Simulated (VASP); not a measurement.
# The band structure of BiTeI, by element

BiTeI (space group P3m1, No. 156); a = 4.339 Å and c = 6.854 Å. Calculated in VASP with the PBE functional (a plane-wave cutoff of 350 eV and 6 × 6 × 4 k-points). The size of the dots shows how much of each state lies on each element, as shares of the weight projected on atoms.

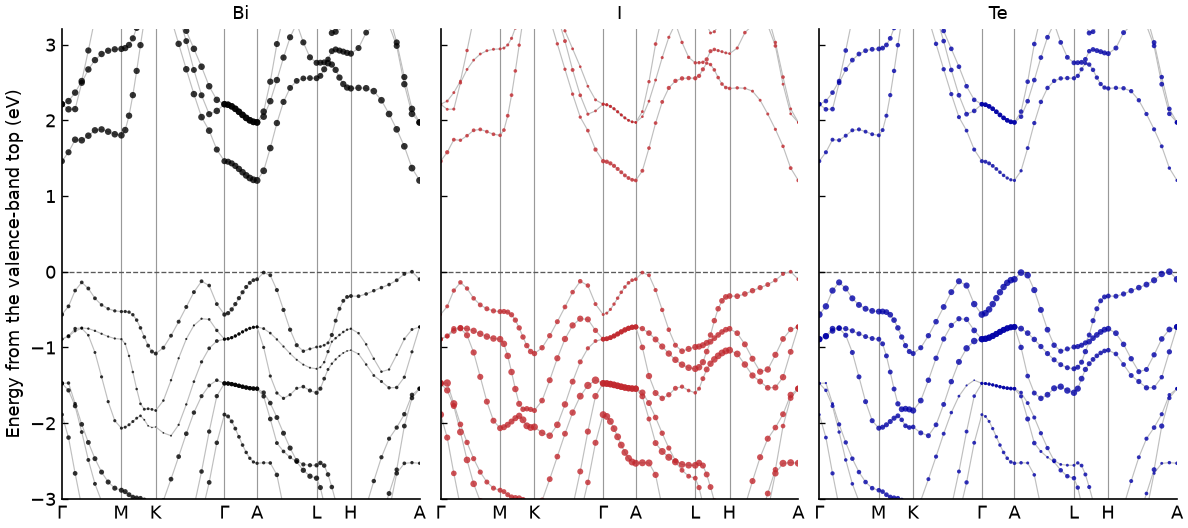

At the valence-band top, between A and H (about 11 % of the way from A), 62 % of the weight lies on Te, 19 % on Bi and 19 % on I. At the conduction-band bottom, at A, 66 % of the weight lies on Bi, 20 % on I and 14 % on Te. On the lines shown, the highest filled state is between A and H (about 11 % of the way from A), the lowest empty one at A. The gap between them is 1.21 eV and indirect; the smallest vertical gap is 1.31 eV, at A. Another maximum, between A and L (about 11 % of the way from A), lies only 11 meV lower. Gaps from PBE tend to fall short of measured ones, often by a third or more. No spin–orbit coupling is included, which for Bi and I changes the bands noticeably.

Run time: 18 s on 4 MPI ranks of AMD EPYC 9R45 (Zen 5), shared host (VASP, SCF and bands, PBE, BiTeI, 3 atoms, k-mesh 6×6×4, cutoff 350 eV).
